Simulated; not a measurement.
# Relaxation around As on the P site in GaP

As on the P site in GaP, a crystal with space group F4̄3m: charge state +1, in a supercell of 54 atoms whose total spin moment was set to 1 μB. The atoms were relaxed with r²SCAN.

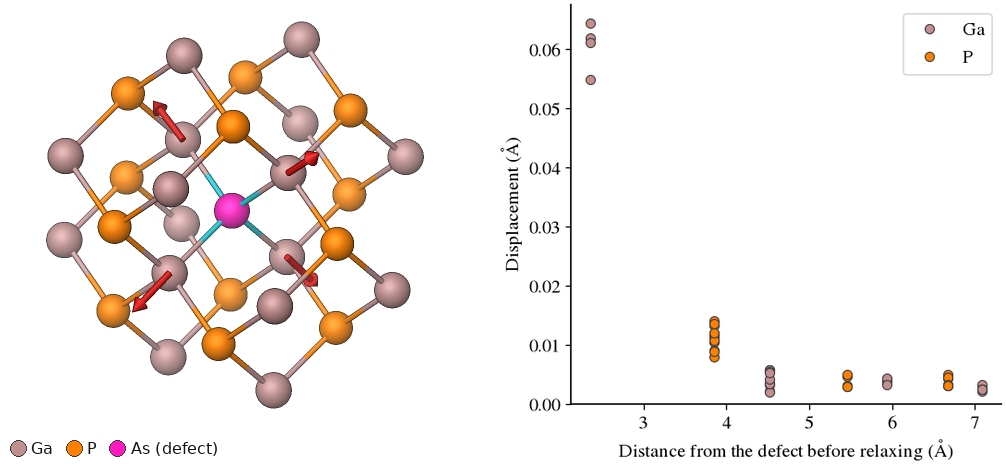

Left: the surroundings of the defect before relaxing, with arrows 23 times as long as the displacements. Right: how far each other atom moves.

The nearest neighbours of the As atom are four Ga. Their distance from it grows from 2.36 to 2.42 Å on average. The largest displacement of another atom is 0.06 Å; beyond 5.8 Å, half the shortest distance between a defect and its periodic image, no atom moves by more than 0.01 Å.

Cost of the run (relaxation of atoms, r2SCAN, spin-polarised, Ga27AsP26, 54 atoms, charge +1, k-mesh 2×2×2, cutoff 500 eV): 17 min of wall time on 4 threads of Arm Neoverse V2, shared host.
